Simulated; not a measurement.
## C$_{3}$H$_{9}$Al: geometry relaxation

System: C$_{3}$H$_{9}$Al.
Method: RKS PBE0-D4/def2-TZVP.

Figures and captions count atoms from 1; the log counts them from 0 in places.

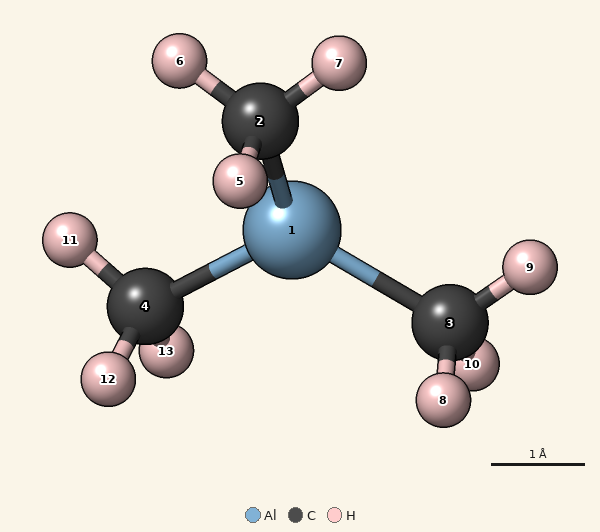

Figure 1. The starting structure (ball-and-stick view, seen at a tilt; atoms are numbered from 1 in the order of the input). Sticks mark near contacts. Bond lengths as drawn: Al–C 1.97 Å and C–H 1.09 to 1.10 Å.

### Input
```yaml
crystal:
  periodic: [false, false, false]
  atoms:
    - {symbol: Al, position_ang: [-0.136133, -1.154069, -0.429993]}
    - {symbol: C, position_ang: [1.134216, -1.467712, 1.047446]}
    - {symbol: C, position_ang: [0.625515, -0.933926, -2.236370]}
    - {symbol: C, position_ang: [-1.917259, -1.985307, -0.255097]}
    - {symbol: H, position_ang: [1.520764, -2.489320, 0.940300]}
    - {symbol: H, position_ang: [0.674507, -1.415123, 2.038744]}
    - {symbol: H, position_ang: [2.009585, -0.810787, 1.044660]}
    - {symbol: H, position_ang: [0.936970, -1.916155, -2.613067]}
    - {symbol: H, position_ang: [1.515980, -0.298475, -2.262934]}
    - {symbol: H, position_ang: [-0.089992, -0.537590, -2.964083]}
    - {symbol: H, position_ang: [-2.356838, -1.839110, 0.736751]}
    - {symbol: H, position_ang: [-1.829744, -3.068633, -0.402406]}
    - {symbol: H, position_ang: [-2.635771, -1.622709, -0.996461]}
basis:
  gaussian: {orbitals: def2-TZVP}
hamiltonian: {xc: pbe0, dispersion: d4}
relax: {f_tol: 0.005, max_steps: 200}
```

Machine: 5 CPU threads and a GPU, shared host.

Launch command:
```bash
dft run in.yaml --threads 5 --pin off --events-out ev --progress --plain --max-ram 66560MiB --backend cuda --devices 0, --max-vram 37GiB
```

### Log
```
Functional definition: PBE0
  name "PBE0"
  cite "Adamo & Barone, J. Chem. Phys. 110, 6158 (1999) doi:10.1063/1.478522"
  cite "Perdew, Burke & Ernzerhof, Phys. Rev. Lett. 77, 3865 (1996) doi:10.1103/PhysRevLett.77.3865"
  parent pbe
  parameter a = 0.25
  parameter kappa = 0.804
  parameter beta = 0.06672455060314922
  exchange = (1 - a)*pbe_x(kappa = kappa, mu = beta*pi^2/3) + a*exact_x
  correlation = pbe_c(beta = beta)
1215 factors; their error is unknown
mean field evaluation 1: about -9833.5356 eV, gradient 8.4e1 eV
mean field evaluation 2: about -9828.6403 eV, gradient 8.8e1 eV
mean field evaluation 4: about -9849.3992 eV, gradient 1.7e0 eV
mean field evaluation 8: about -9849.4079 eV, gradient 6.0e-2 eV
mean field evaluation 16: about -9849.4083 eV, gradient 1.6e-5 eV
mean field -9849.40831279 eV, -361.9590793262 hartree, gradient 1.6e-5 eV, S^2 0.000000; 0 other end points of the search recorded, 0 dependent functions left out
the calculation of the forces begins
reference -9849.40834835 eV, -361.9590806332 hartree; 20, 20 occupied and 164, 164 virtual orbitals, 1215 factors
relax step   1: F+E_penalty+E_count = -9849.58124479 eV  Δ(F+E_penalty+E_count) = +0.000e0 eV  max|allowed force component| = 1.284e0 eV/Å  Δτ_max = 0.0000 Å  (26 SCF iters, accepted)
these checks for a lower state are left out or cut short: starts, cluster_reference, orbital_swaps, neighbouring_geometries, increment
1215 factors; their error is unknown
mean field -9849.51962889 eV, -361.9631701175 hartree, gradient 8.5e-6 eV, S^2 0.000000; 0 other end points of the search recorded, 0 dependent functions left out
the calculation of the forces begins
reference -9849.51966413 eV, -361.9631714125 hartree; 20, 20 occupied and 164, 164 virtual orbitals, 1215 factors
relax step   2: F+E_penalty+E_count = -9849.69097247 eV  Δ(F+E_penalty+E_count) = -1.097e-1 eV  max|allowed force component| = 1.993e-1 eV/Å  Δτ_max = 0.1914 Å  (27 SCF iters, accepted)
these checks for a lower state are left out or cut short: starts, cluster_reference, orbital_swaps, neighbouring_geometries, increment
1215 factors; their error is unknown
mean field -9849.55109486 eV, -361.9643264707 hartree, gradient 9.1e-6 eV, S^2 0.000000; 0 other end points of the search recorded, 0 dependent functions left out
the calculation of the forces begins
reference -9849.55113003 eV, -361.9643277629 hartree; 20, 20 occupied and 164, 164 virtual orbitals, 1215 factors
relax step   3: F+E_penalty+E_count = -9849.72228559 eV  Δ(F+E_penalty+E_count) = -3.131e-2 eV  max|allowed force component| = 1.870e-1 eV/Å  Δτ_max = 0.1270 Å  (27 SCF iters, accepted)
these checks for a lower state are left out or cut short: starts, cluster_reference, orbital_swaps, neighbouring_geometries, increment
1215 factors; their error is unknown
mean field evaluation 32: about -9849.5421 eV, gradient 2.2e0 eV
mean field -9849.55419124 eV, -361.9644402604 hartree, gradient 5.7e-6 eV, S^2 0.000000; 0 other end points of the search recorded, 0 dependent functions left out
the calculation of the forces begins
reference -9849.55422635 eV, -361.9644415507 hartree; 20, 20 occupied and 164, 164 virtual orbitals, 1215 factors
relax step   4: F+E_penalty+E_count = -9849.72582020 eV  Δ(F+E_penalty+E_count) = -3.535e-3 eV  max|allowed force component| = 3.918e-2 eV/Å  Δτ_max = 0.0335 Å  (28 SCF iters, accepted)
these checks for a lower state are left out or cut short: starts, cluster_reference, orbital_swaps, neighbouring_geometries, increment
1215 factors; their error is unknown
mean field -9849.55427905 eV, -361.9644434875 hartree, gradient 5.8e-6 eV, S^2 0.000000; 0 other end points of the search recorded, 0 dependent functions left out
the calculation of the forces begins
reference -9849.55431417 eV, -361.9644447780 hartree; 20, 20 occupied and 164, 164 virtual orbitals, 1215 factors
relax step   5: F+E_penalty+E_count = -9849.72594979 eV  Δ(F+E_penalty+E_count) = -1.296e-4 eV  max|allowed force component| = 4.225e-3 eV/Å  Δτ_max = 0.0035 Å  (30 SCF iters, accepted)
```

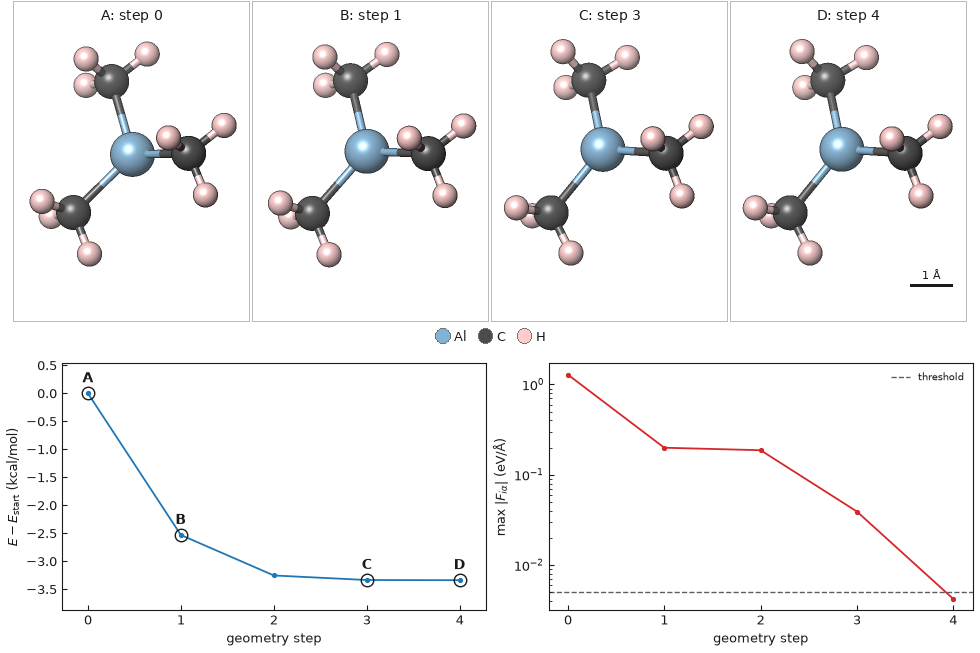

Figure 2. Frames of the relaxation (ball-and-stick view, seen at a tilt) above the curves, on which the letters mark them (the first geometry is step 0 here and step 1 in the log).

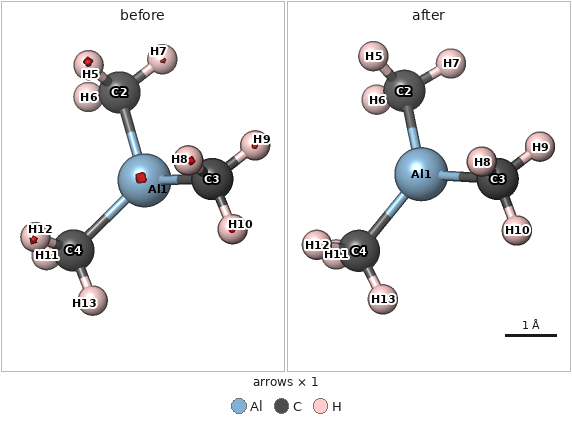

Figure 3. Before (left) and after (right) the relaxation, at one scale (ball-and-stick view, seen at a tilt). The red arrows give the displacements, at true length. The atom that moves furthest after the best rigid fit is Al1 (0.31 Å). Largest moves by element: Al 0.31 Å, H 0.22 Å, C 0.04 Å. Among the contacts that change: Al1–C2 1.974 → 1.959 Å. Among the angles that change: C2–Al1–C3 117.0° → 119.9°, Al1–C2–H5 107.6° → 109.9°, Al1–C2–H7 114.7° → 112.6°. The energy falls by 3.34 kcal/mol in 4 geometry steps. The largest force component goes from 1.3 to 0.0042 eV/Å. (Atoms are counted from 1 in the order of the input.)

```
1215 factors; their error is unknown
mean field -9849.55427905 eV, -361.9644434875 hartree, gradient 2.0e-5 eV, S^2 0.000000; 1 other end points of the search recorded, 0 dependent functions left out
the calculation of the forces begins
reference -9849.55431417 eV, -361.9644447780 hartree; 20, 20 occupied and 164, 164 virtual orbitals, 1215 factors
Total energy: -9849.72598491 eV, -361.9707535613 hartree
Atom 0 at    -0.055989    -1.452476    -0.479016 Å, force     0.000466    -0.000026     0.000214 eV/Å
Atom 1 at     1.157309    -1.500535     1.057757 Å, force     0.000127    -0.000841     0.000095 eV/Å
Atom 2 at     0.626083    -0.955886    -2.246514 Å, force     0.000559    -0.000735    -0.000023 eV/Å
Atom 3 at    -1.923829    -2.002225    -0.267633 Å, force     0.000051    -0.000618     0.000175 eV/Å
Atom 4 at     1.654041    -2.477482     1.110390 Å, force     0.001267    -0.001832    -0.000470 eV/Å
Atom 5 at     0.639936    -1.362211     2.011102 Å, force    -0.003171    -0.000024     0.002715 eV/Å
Atom 6 at     1.952543    -0.752751     0.989561 Å, force     0.002266     0.002630    -0.001827 eV/Å
Atom 7 at     0.986349    -1.849389    -2.771672 Å, force     0.000420    -0.002446    -0.001102 eV/Å
Atom 8 at     1.471417    -0.264122    -2.194532 Å, force     0.003690     0.002299     0.001612 eV/Å
Atom 9 at    -0.141418    -0.509422    -2.884932 Å, force    -0.004155     0.001239    -0.001425 eV/Å
Atom 10 at    -2.320633    -1.769587     0.724656 Å, force    -0.000410     0.001169     0.004225 eV/Å
Atom 11 at    -2.008526    -3.089513    -0.388196 Å, force     0.000256    -0.002844    -0.000055 eV/Å
Atom 12 at    -2.585481    -1.553317    -1.013481 Å, force    -0.001366     0.002030    -0.004136 eV/Å
Dipole moment:    -0.000333     0.001198     0.000174 e Å
```

### Trajectory as extended XYZ (Å, eV, eV/Å), 5 frames, from step=1 to step=5
```
13
Properties=species:S:1:pos:R:3:forces:R:3 step=1 energy=-9849.58124
Al   -0.1361   -1.1541   -0.4300    0.3951  -1.2835  -0.2035
C     1.1342   -1.4677    1.0474   -0.0986   0.4150   0.0823
C     0.6255   -0.9339   -2.2364   -0.1486   0.4517   0.0541
C    -1.9173   -1.9853   -0.2551   -0.1063   0.5044   0.0654
H     1.5208   -2.4893    0.9403   -0.0834  -0.0265  -0.1120
H     0.6745   -1.4151    2.0387    0.0230   0.0158   0.0024
H     2.0096   -0.8108    1.0447   -0.0375   0.0058   0.0101
H     0.9370   -1.9162   -2.6131   -0.0607  -0.0635   0.1387
H     1.5160   -0.2985   -2.2629   -0.0218   0.0059  -0.0009
H    -0.0900   -0.5376   -2.9641    0.0374  -0.0027  -0.0075
H    -2.3568   -1.8391    0.7368   -0.0220  -0.0224  -0.0276
H    -1.8297   -3.0686   -0.4024    0.1479   0.0338  -0.0224
H    -2.6358   -1.6227   -0.9965   -0.0244  -0.0339   0.0208
13
Properties=species:S:1:pos:R:3:forces:R:3 step=2 energy=-9849.69097
Al   -0.0854   -1.3358   -0.4624   -0.0469   0.1349   0.0325
C     1.1496   -1.4664    1.0693   -0.1276   0.0264  -0.1636
C     0.6267   -0.9234   -2.2551   -0.0881   0.0022   0.1936
C    -1.9392   -1.9808   -0.2561    0.1993   0.1411  -0.0161
H     1.5554   -2.4837    0.9886    0.1019  -0.0389   0.1121
H     0.6752   -1.3927    2.0523   -0.0260  -0.0135  -0.0738
H     2.0052   -0.7845    1.0481   -0.0685  -0.0289  -0.0667
H     0.9460   -1.8948   -2.6533    0.0597  -0.0127  -0.1310
H     1.5082   -0.2751   -2.2592   -0.0347  -0.0483   0.0551
H    -0.1004   -0.5158   -2.9643   -0.0066  -0.0481   0.0839
H    -2.3666   -1.8187    0.7383    0.0730  -0.0095  -0.0301
H    -1.8752   -3.0661   -0.4004   -0.1160  -0.0928   0.0059
H    -2.6477   -1.6013   -0.9982    0.0806  -0.0119  -0.0017
13
Properties=species:S:1:pos:R:3:forces:R:3 step=3 energy=-9849.72229
Al   -0.0651   -1.4176   -0.4741    0.0061  -0.0311  -0.0036
C     1.1577   -1.4923    1.0649   -0.0895  -0.0376  -0.1469
C     0.6279   -0.9454   -2.2534   -0.0480  -0.0870   0.1546
C    -1.9331   -1.9967   -0.2646    0.1870   0.0081  -0.0216
H     1.6325   -2.4809    1.0896    0.0149  -0.0263   0.0043
H     0.6516   -1.3678    2.0239   -0.0307   0.0242   0.0426
H     1.9686   -0.7638    1.0033    0.0280   0.0511  -0.0010
H     0.9813   -1.8586   -2.7474    0.0118  -0.0238  -0.0190
H     1.4807   -0.2652   -2.2139    0.0338   0.0484   0.0058
H    -0.1307   -0.5136   -2.9087   -0.0428   0.0387  -0.0256
H    -2.3326   -1.7870    0.7294   -0.0268   0.0277   0.0504
H    -1.9811   -3.0848   -0.3938   -0.0085  -0.0323  -0.0041
H    -2.6060   -1.5652   -1.0076   -0.0354   0.0397  -0.0359
13
Properties=species:S:1:pos:R:3:forces:R:3 step=4 energy=-9849.72582
Al   -0.0567   -1.4497   -0.4787    0.0039  -0.0054   0.0004
C     1.1575   -1.5005    1.0580   -0.0183   0.0340  -0.0060
C     0.6264   -0.9557   -2.2470   -0.0162   0.0283   0.0177
C    -1.9241   -2.0025   -0.2673    0.0034   0.0373   0.0031
H     1.6506   -2.4780    1.1102    0.0176  -0.0335   0.0012
H     0.6416   -1.3602    2.0116   -0.0109  -0.0027   0.0071
H     1.9547   -0.7549    0.9905    0.0064   0.0041  -0.0082
H     0.9876   -1.8493   -2.7692    0.0121  -0.0324  -0.0173
H     1.4706   -0.2628   -2.1968    0.0122   0.0048   0.0076
H    -0.1402   -0.5109   -2.8876   -0.0116  -0.0007  -0.0016
H    -2.3215   -1.7728    0.7252    0.0030   0.0009   0.0125
H    -2.0071   -3.0885   -0.3906   -0.0010  -0.0392  -0.0038
H    -2.5876   -1.5529   -1.0109   -0.0007   0.0047  -0.0128
13
Properties=species:S:1:pos:R:3:forces:R:3 step=5 energy=-9849.72595
Al   -0.0560   -1.4525   -0.4790    0.0005   0.0000   0.0002
C     1.1573   -1.5005    1.0578    0.0001  -0.0008   0.0001
C     0.6261   -0.9559   -2.2465    0.0006  -0.0007   0.0000
C    -1.9238   -2.0022   -0.2676    0.0001  -0.0006   0.0002
H     1.6540   -2.4775    1.1104    0.0013  -0.0018  -0.0005
H     0.6399   -1.3622    2.0111   -0.0032   0.0000   0.0027
H     1.9525   -0.7528    0.9896    0.0023   0.0026  -0.0018
H     0.9863   -1.8494   -2.7717    0.0004  -0.0024  -0.0011
H     1.4714   -0.2641   -2.1945    0.0037   0.0023   0.0016
H    -0.1414   -0.5094   -2.8849   -0.0042   0.0012  -0.0014
H    -2.3206   -1.7696    0.7247   -0.0004   0.0012   0.0042
H    -2.0085   -3.0895   -0.3882    0.0003  -0.0028  -0.0001
H    -2.5855   -1.5533   -1.0135   -0.0014   0.0020  -0.0041
```

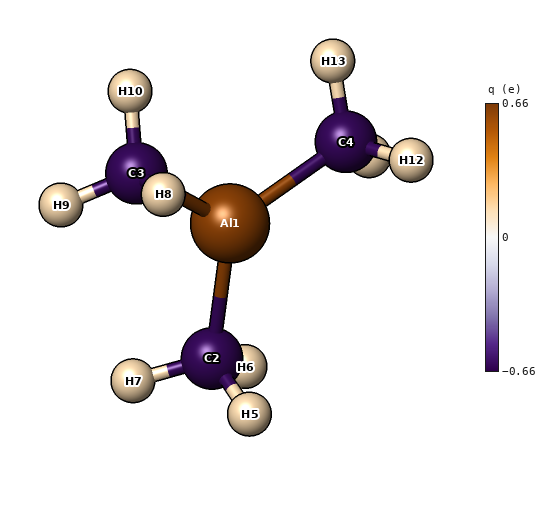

Figure 4. Mulliken charges, as the colour of each atom (ball-and-stick view, seen at a tilt; atoms are numbered from 1 in the order of the input; Mulliken charges depend strongly on the basis). By element: Al +0.63, C −0.62 and H +0.14 e.

### Summary

| quantity | value |
| --- | --- |
| outcome | converged |
| total energy | −9849.7260 eV |
| mean-field energy | −9849.5543 eV |
| dispersion energy | −0.1717 eV |
| SCF solution under orbital rotations | stable |
| largest force (length of the vector) at the end | 0.005 eV/Å |
| dipole moment | 0.01 D |
| wall time | 17 s (CPU time 10 s; the host was busy) |
| peak memory | 1.3 GiB |

Hardware: one NVIDIA H100 GPU, with 5 threads of AMD EPYC 7R13. The machine and GPU were shared, and the program was a development build.
